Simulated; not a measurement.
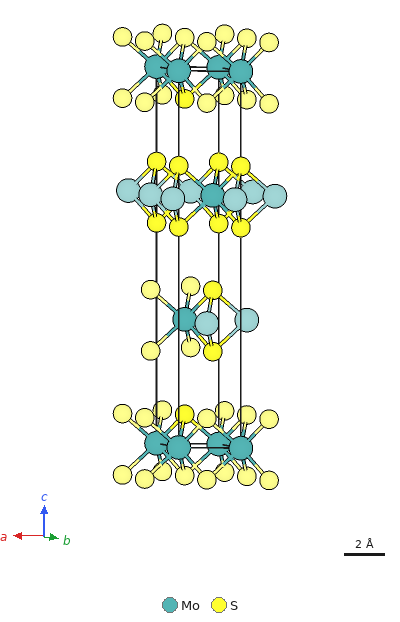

Figure 1. The structure as given in the input (ball-and-stick view of the cell 3 times as large as that of the calculation, set on its symmetry axes, seen at an oblique angle; neighbours outside the cell are drawn fainter). Near neighbours in the crystal (not all of them lie inside the picture): Mo has 6 S at 2.40 Å; S has 3 Mo at 2.40 Å.

Phonon calculation, with input and output: MoS₂ (part 1 of 2)

MoS₂ (R3m, 3 atoms in the cell), computed with DFT, PBEsol, PAW with the program's default frozen-core files, scalar-relativistic; harmonic phonons by finite displacements, no spin polarisation.

The structure derives from an entry of the Crystallography Open Database. It belongs to a series of runs on one base structure; here: volume scaled by 1.030, PAW files.

### The program's output
```
Warning: phonons: the dynamical matrix that this run interpolates holds no multipole term above the dipole-dipole one, and a site of this crystal is no centre of inversion, so its interpolated transverse optical and acoustic branches and sound speeds can stay off near Gamma, and the density of states and the thermodynamics with them. What a run solves at a wave vector of phonons.qpoints, Gamma apart, where the deck admits one, is free of this, and under fd what a larger phonons.supercell samples
Engine: dft, x86_64-unknown-linux-gnu
Pseudopotentials: kind: paw
Pseudopotential: Mo, paw, valence charge 14, recommended cutoff 420 eV (normal), Mo.paw
Pseudopotential: S, paw, valence charge 6, recommended cutoff 420 eV (normal), S.paw
Functional definition: PBEsol
  exchange = pbesol_x
  correlation = pbesol_c
Crystal: 6 atoms, lattice volume = 110.707 Å³
Basis set: ecut = 420 eV, 2171 PW (Γ), FFT grids on a1, a2, −a2+a3, exchange–correlation on 90×48×80 points (8 copies of the dense FFT grid, shifted against one another)
Bands: 32, of which v1, the nominal top of the filled ones, is band 26 counted from 1 (25 counted from 0)
Symmetry: 4 space group operations
k-points: 86 of 256 (time reversal used)
Non-local potential: Mo, projectors of the file, l = 0: 3, l = 1: 2, l = 2: 2, l = 3: 1
Non-local potential: S, projectors of the file, l = 0: 2, l = 1: 2, l = 2: 2
PAW form: soft (Blöchl's): semilocal exchange-correlation on the pseudo side does not see the compensation charge
PAW frozen core: Mo, regenerated for the run's functional, and the local potential with it (the file was generated under x = pbe(κ = 0.804, μ = 0.2195149727645171), c = pbe(β = 0.06672455060314922))
PAW frozen core: S, regenerated for the run's functional, and the local potential with it (the file was generated under x = pbe(κ = 0.804, μ = 0.2195149727645171), c = pbe(β = 0.06672455060314922))
PAW one-centre angular grid: Mo, 590 points (default); XC on 64 Gauss nodes
PAW one-centre angular grid: S, 110 points (default); XC on 64 Gauss nodes
Initial density: handed on by an earlier stage of this run
Initial wavefunctions: those handed on with the density
Functional: x = pbesol(κ = 0.804, μ = 0.12345679012345678), c = pbesol(β = 0.046)
SCF iter   1: F=—  HF=-13340.316275 eV  |F-HF|=—  |Δ(HF+E_count)|=         —  Δρ=2.55e-7  dr2=4.09e-11  ethr=1.20e-12  ⟨swp⟩=3.0  Hψ=8125  notcnv=0
preconditioner: auto → Resta (q_TF=auto, 2.405 Å⁻¹)  ε∞=8.5  [insulator: Δε(μ)=1.124 eV  Ē_g=7.750 eV  n_scr=30 (ndim 8)  ℏωp=21.2 eV  f_vac=0.025  ε∞_Penn≈8.5]
SCF iter   2: F=-13340.316275 eV  HF=-13340.316275 eV  |F-HF|=5.64e-11  |Δ(HF+E_count)|=  8.91e-11  Δρ=1.52e-7  dr2=1.66e-11  ethr=1.00e-12  ⟨swp⟩=4.0  Hψ=8726  notcnv=0
SCF 1 converged in 2 iterations: F = -13340.316275 eV  dr2 = 1.66e-11
  greatest PAW one-centre occupation: 0.999 electrons in one spin orbital (limit 2), on the Mo atom at site 3 (counted from 0), in its partial waves of l = 0
Crystal: 3 atoms, lattice volume = 55.354 Å³
Basis set: ecut = 420 eV, 1071 PW (Γ), exchange–correlation on 90×90×90 points (8 copies of the dense FFT grid, shifted against one another)
Bands: 17, of which v1, the nominal top of the filled ones, is band 13 counted from 1 (12 counted from 0)
Symmetry: 6 space group operations
k-points: 150 of 512 (irreducible under 2 space group operations, time reversal used)
Initial density: read from a saved state, or passed on in memory by an earlier SCF of this step, an earlier step, the calling program or the single point that the run made first
Initial wavefunctions: pseudopotential atomic-orbital guess
iter 1 solved again at ethr=2.65e-7 eV; its pass at ethr=3.10e-3 eV (dr2=6.89e-5 eV) is discarded
SCF iter   1: F=—  HF=-6670.158189 eV  |F-HF|=—  |Δ(HF+E_count)|=         —  Δρ=7.10e-7  dr2=6.54e-10  ethr=2.65e-7  ⟨swp⟩=3.3  Hψ=19356  notcnv=0  defer=300
eigensolver tolerance schedule: the retry pair's looser diagonalisation over-reported the residual by 105351.29 of it (diagonalisation noise at an unbounded share of the residual, at the tolerance the schedule requests for it); recorded, not acted on — ethr = c·dr2/N_el stays at c = 1.0e-1
preconditioner: auto → none  [insulator: Δε(μ)=1.124 eV  Ē_g=8.142 eV  n_scr=16 (ndim 8)  ℏωp=21.2 eV  f_vac=0.025  ε∞_Penn≈7.8]
SCF iter   2: F=—  HF=-6670.158137 eV  |F-HF|=—  |Δ(HF+E_count)|=   5.17e-5  Δρ=9.02e-7  dr2=2.38e-9  ethr=2.51e-12  ⟨swp⟩=4.1  Hψ=6844  notcnv=0  defer=260
SCF iter   3: F=—  HF=-6670.158137 eV  |F-HF|=—  |Δ(HF+E_count)|=  3.79e-10  Δρ=6.07e-7  dr2=2.77e-10  ethr=2.51e-12  ⟨swp⟩=2.0  Hψ=3587  notcnv=0  defer=260
SCF iter   4: F=—  HF=-6670.158137 eV  |F-HF|=—  |Δ(HF+E_count)|=  4.82e-11  Δρ=2.94e-7  dr2=1.24e-10  ethr=1.07e-12  ⟨swp⟩=2.1  Hψ=2881  notcnv=0  defer=260
SCF iter   5: F=-6670.158137 eV  HF=-6670.158137 eV  |F-HF|=7.28e-12  |Δ(HF+E_count)|=  2.55e-11  Δρ=8.15e-8  dr2=7.27e-12  ethr=1.00e-12  ⟨swp⟩=5.2  Hψ=8424  notcnv=0
SCF 2 converged in 5 iterations: F = -6670.158137 eV  dr2 = 7.27e-12
  greatest PAW one-centre occupation: 0.999 electrons in one spin orbital (limit 2), on the Mo atom at site 0 (counted from 0), in its partial waves of l = 0
NSCF: frozen V_eff on 5 k-points
DFPT response loops at Γ: preconditioner auto → Resta (q_TF=auto, 2.405 Å⁻¹)  ε∞=7.3 (no band partly filled); β = 1.00, the filter's whole step (`scf.mixing.beta` (0.50) is not read by the response loops at its default; to damp them type it under 1.00, their step now; it binds the ground state too); Broyden in place of MSR1
── the response to a field inside a basis, on 8×8×8 k-points: an SCF that follows is theirs, and a resumed run solves both again ──
Bands: 14, of which v1, the nominal top of the filled ones, is band 13 counted from 1 (12 counted from 0)
k-points: 60 of 512 (time reversal used)
Initial wavefunctions: pseudopotential atomic-orbital guess (no wavefunctions were taken with the density)
Eigensolver: Dense (60 Hₖ)
SCF iter   1: F=—  HF=-6670.152534 eV  |F-HF|=—  |Δ(HF+E_count)|=         —  Δρ=1.72e-4  dr2=2.49e-6  ethr=1.00e-1
preconditioner: auto → none  [insulator: Δε(μ)=1.131 eV  Ē_g=7.232 eV  n_scr=16 (ndim 8)  ℏωp=21.2 eV  f_vac=0.025  ε∞_Penn≈9.6]
SCF iter   2: F=—  HF=-6670.152535 eV  |F-HF|=—  |Δ(HF+E_count)|=   1.55e-6  Δρ=8.45e-5  dr2=6.03e-7  ethr=9.57e-9
SCF iter   3: F=—  HF=-6670.152536 eV  |F-HF|=—  |Δ(HF+E_count)|=   9.13e-7  Δρ=3.66e-5  dr2=2.24e-6  ethr=2.32e-9  recentre
SCF iter   4: F=-6670.152536 eV  HF=-6670.152536 eV  |F-HF|=5.79e-9  |Δ(HF+E_count)|=   3.15e-7  Δρ=6.07e-6  dr2=1.28e-8  ethr=2.32e-9
SCF 1 converged in 4 iterations: F = -6670.152536 eV  dr2 = 1.28e-8
DFPT response loops at Γ: mixed as the last ones told, above
Symmetry: 2 space group operations
iter 1 solved again at ethr=9.86e-8 eV; its pass at ethr=3.10e-3 eV (dr2=5.13e-5 eV) is discarded
SCF iter   1: F=—  HF=-13340.316118 eV  |F-HF|=—  |Δ(HF+E_count)|=         —  Δρ=1.84e-4  dr2=3.67e-5  ethr=9.86e-8  ⟨swp⟩=3.0  Hψ=12331  notcnv=0  defer=338
preconditioner: auto → Resta (q_TF=auto, 2.405 Å⁻¹)  ε∞=8.5  [insulator: Δε(μ)=1.124 eV  Ē_g=7.753 eV  n_scr=30 (ndim 8)  ℏωp=21.2 eV  f_vac=0.025  ε∞_Penn≈8.5]
SCF iter   2: F=—  HF=-13340.316193 eV  |F-HF|=—  |Δ(HF+E_count)|=   7.53e-5  Δρ=9.08e-5  dr2=5.62e-6  ethr=7.06e-8  ⟨swp⟩=2.5  Hψ=3613  notcnv=0  defer=244
SCF iter   3: F=—  HF=-13340.316192 eV  |F-HF|=—  |Δ(HF+E_count)|=   1.17e-6  Δρ=2.12e-5  dr2=2.52e-7  ethr=1.08e-8  ⟨swp⟩=2.8  Hψ=4774  notcnv=0  defer=128
SCF iter   4: F=—  HF=-13340.316188 eV  |F-HF|=—  |Δ(HF+E_count)|=   3.47e-6  Δρ=3.21e-6  dr2=1.69e-8  ethr=4.84e-10  ⟨swp⟩=2.0  Hψ=4796  notcnv=0  defer=128
SCF iter   5: F=—  HF=-13340.316188 eV  |F-HF|=—  |Δ(HF+E_count)|=   3.56e-9  Δρ=2.67e-6  dr2=1.78e-8  ethr=3.25e-11  ⟨swp⟩=2.3  Hψ=4132  notcnv=0  defer=128
SCF iter   6: F=—  HF=-13340.316188 eV  |F-HF|=—  |Δ(HF+E_count)|=   1.54e-9  Δρ=8.56e-7  dr2=1.82e-9  ethr=3.25e-11  ⟨swp⟩=2.0  Hψ=3625  notcnv=0  defer=128
SCF iter   7: F=—  HF=-13340.316188 eV  |F-HF|=—  |Δ(HF+E_count)|=  5.44e-10  Δρ=1.00e-6  dr2=2.80e-9  ethr=3.50e-12  ⟨swp⟩=2.0  Hψ=3826  notcnv=0  defer=128
SCF iter   8: F=—  HF=-13340.316188 eV  |F-HF|=—  |Δ(HF+E_count)|=  2.55e-10  Δρ=1.68e-7  dr2=5.66e-11  ethr=3.50e-12  ⟨swp⟩=2.0  Hψ=3448  notcnv=0  defer=128
SCF iter   9: F=-13340.316188 eV  HF=-13340.316188 eV  |F-HF|=1.82e-12  |Δ(HF+E_count)|=  4.18e-11  Δρ=4.90e-8  dr2=5.06e-12  ethr=1.00e-12  ⟨swp⟩=5.2  Hψ=13131  notcnv=0
SCF 2 converged in 9 iterations: F = -13340.316188 eV  dr2 = 5.06e-12
iter 1 solved again at ethr=3.46e-12 eV; its pass at ethr=3.10e-3 eV (dr2=1.80e-9 eV) is discarded
SCF iter   1: F=—  HF=-13340.316104 eV  |F-HF|=—  |Δ(HF+E_count)|=         —  Δρ=1.91e-6  dr2=1.44e-9  ethr=3.46e-12  ⟨swp⟩=3.0  Hψ=13188  notcnv=0  defer=129
SCF iter   2: F=—  HF=-13340.316186 eV  |F-HF|=—  |Δ(HF+E_count)|=   8.19e-5  Δρ=1.05e-6  dr2=6.21e-10  ethr=2.76e-12  ⟨swp⟩=2.0  Hψ=4686  notcnv=0  defer=129
SCF iter   3: F=—  HF=-13340.316186 eV  |F-HF|=—  |Δ(HF+E_count)|=  5.64e-11  Δρ=5.59e-7  dr2=2.53e-10  ethr=1.19e-12  ⟨swp⟩=2.1  Hψ=3521  notcnv=0  defer=129
SCF iter   4: F=—  HF=-13340.316186 eV  |F-HF|=—  |Δ(HF+E_count)|=  3.27e-11  Δρ=1.47e-7  dr2=4.92e-11  ethr=1.00e-12  ⟨swp⟩=2.4  Hψ=3358  notcnv=0  defer=129
SCF iter   5: F=-13340.316186 eV  HF=-13340.316186 eV  |F-HF|=0.00e0  |Δ(HF+E_count)|=    0.00e0  Δρ=5.41e-8  dr2=3.75e-12  ethr=1.00e-12  ⟨swp⟩=5.0  Hψ=12669  notcnv=0
SCF 3 converged in 5 iterations: F = -13340.316186 eV  dr2 = 3.75e-12
Symmetry: 1 space group operations
k-points: 132 of 256 (time reversal used)
iter 1 solved again at ethr=8.09e-8 eV; its pass at ethr=3.10e-3 eV (dr2=4.21e-5 eV) is discarded
SCF iter   1: F=—  HF=-13340.316125 eV  |F-HF|=—  |Δ(HF+E_count)|=         —  Δρ=1.53e-4  dr2=1.77e-5  ethr=8.09e-8  ⟨swp⟩=3.0  Hψ=18593  notcnv=0  defer=528
preconditioner: auto → Resta (q_TF=auto, 2.405 Å⁻¹)  ε∞=8.5  [insulator: Δε(μ)=1.123 eV  Ē_g=7.753 eV  n_scr=30 (ndim 8)  ℏωp=21.2 eV  f_vac=0.025  ε∞_Penn≈8.5]
SCF iter   2: F=—  HF=-13340.316204 eV  |F-HF|=—  |Δ(HF+E_count)|=   7.95e-5  Δρ=8.47e-5  dr2=4.81e-6  ethr=3.40e-8  ⟨swp⟩=1.7  Hψ=5443  notcnv=0  defer=394
SCF iter   3: F=—  HF=-13340.316201 eV  |F-HF|=—  |Δ(HF+E_count)|=   3.10e-6  Δρ=1.14e-5  dr2=1.62e-7  ethr=9.25e-9  ⟨swp⟩=2.2  Hψ=6041  notcnv=0  defer=192
SCF iter   4: F=—  HF=-13340.316201 eV  |F-HF|=—  |Δ(HF+E_count)|=   1.59e-8  Δρ=1.01e-5  dr2=2.77e-7  ethr=3.12e-10  ⟨swp⟩=2.4  Hψ=6954  notcnv=0  defer=192
SCF iter   5: F=—  HF=-13340.316201 eV  |F-HF|=—  |Δ(HF+E_count)|=   2.77e-8  Δρ=2.07e-6  dr2=8.76e-9  ethr=3.12e-10  ⟨swp⟩=2.0  Hψ=5530  notcnv=0  defer=192
SCF iter   6: F=—  HF=-13340.316201 eV  |F-HF|=—  |Δ(HF+E_count)|=  2.47e-10  Δρ=8.24e-7  dr2=1.63e-9  ethr=1.68e-11  ⟨swp⟩=2.1  Hψ=5648  notcnv=0  defer=192
SCF iter   7: F=—  HF=-13340.316201 eV  |F-HF|=—  |Δ(HF+E_count)|=  1.82e-11  Δρ=3.89e-7  dr2=3.69e-10  ethr=3.14e-12  ⟨swp⟩=2.0  Hψ=5698  notcnv=0  defer=192
SCF iter   8: F=—  HF=-13340.316201 eV  |F-HF|=—  |Δ(HF+E_count)|=  5.09e-11  Δρ=1.45e-7  dr2=5.32e-11  ethr=1.00e-12  ⟨swp⟩=2.3  Hψ=5643  notcnv=0  defer=192
SCF iter   9: F=-13340.316201 eV  HF=-13340.316201 eV  |F-HF|=3.64e-12  |Δ(HF+E_count)|=  2.73e-11  Δρ=3.52e-8  dr2=3.68e-12  ethr=1.00e-12  ⟨swp⟩=5.2  Hψ=19941  notcnv=0
SCF 4 converged in 9 iterations: F = -13340.316201 eV  dr2 = 3.68e-12
iter 1 solved again at ethr=2.36e-12 eV; its pass at ethr=3.10e-3 eV (dr2=1.23e-9 eV) is discarded
SCF iter   1: F=—  HF=-13340.316120 eV  |F-HF|=—  |Δ(HF+E_count)|=         —  Δρ=1.68e-6  dr2=1.02e-9  ethr=2.36e-12  ⟨swp⟩=3.0  Hψ=20276  notcnv=0  defer=190
preconditioner: auto → Resta (q_TF=auto, 2.405 Å⁻¹)  ε∞=8.5  [insulator: Δε(μ)=1.123 eV  Ē_g=7.750 eV  n_scr=30 (ndim 8)  ℏωp=21.2 eV  f_vac=0.025  ε∞_Penn≈8.5]
SCF iter   2: F=—  HF=-13340.316201 eV  |F-HF|=—  |Δ(HF+E_count)|=   8.19e-5  Δρ=8.80e-7  dr2=3.39e-10  ethr=1.97e-12  ⟨swp⟩=2.0  Hψ=7463  notcnv=0  defer=190
SCF iter   3: F=—  HF=-13340.316201 eV  |F-HF|=—  |Δ(HF+E_count)|=  8.19e-11  Δρ=4.30e-7  dr2=1.12e-10  ethr=1.00e-12  ⟨swp⟩=2.4  Hψ=5401  notcnv=0  defer=190
SCF iter   4: F=—  HF=-13340.316201 eV  |F-HF|=—  |Δ(HF+E_count)|=  3.82e-11  Δρ=1.84e-7  dr2=7.72e-11  ethr=1.00e-12  ⟨swp⟩=1.6  Hψ=4109  notcnv=0  defer=190
SCF iter   5: F=-13340.316201 eV  HF=-13340.316201 eV  |F-HF|=1.82e-12  |Δ(HF+E_count)|=  3.64e-12  Δρ=4.99e-8  dr2=3.61e-12  ethr=1.00e-12  ⟨swp⟩=5.0  Hψ=19384  notcnv=0
SCF 5 converged in 5 iterations: F = -13340.316201 eV  dr2 = 3.61e-12
iter 1 solved again at ethr=1.48e-8 eV; its pass at ethr=3.10e-3 eV (dr2=7.68e-6 eV) is discarded
```

Cost: the PBEsol phonon run behind this needed 3.9 min (wall time) on 2 threads of Intel Xeon 6975P-C (Granite Rapids), with a peak memory of 1 GiB. Launch command: `dft run input.yaml --threads 2 --pin off --max-ram 6144MiB --backend cpu --events-out ev --progress --plain --runs-dir out`. The host was shared, so the time is rough. The program was a development build.
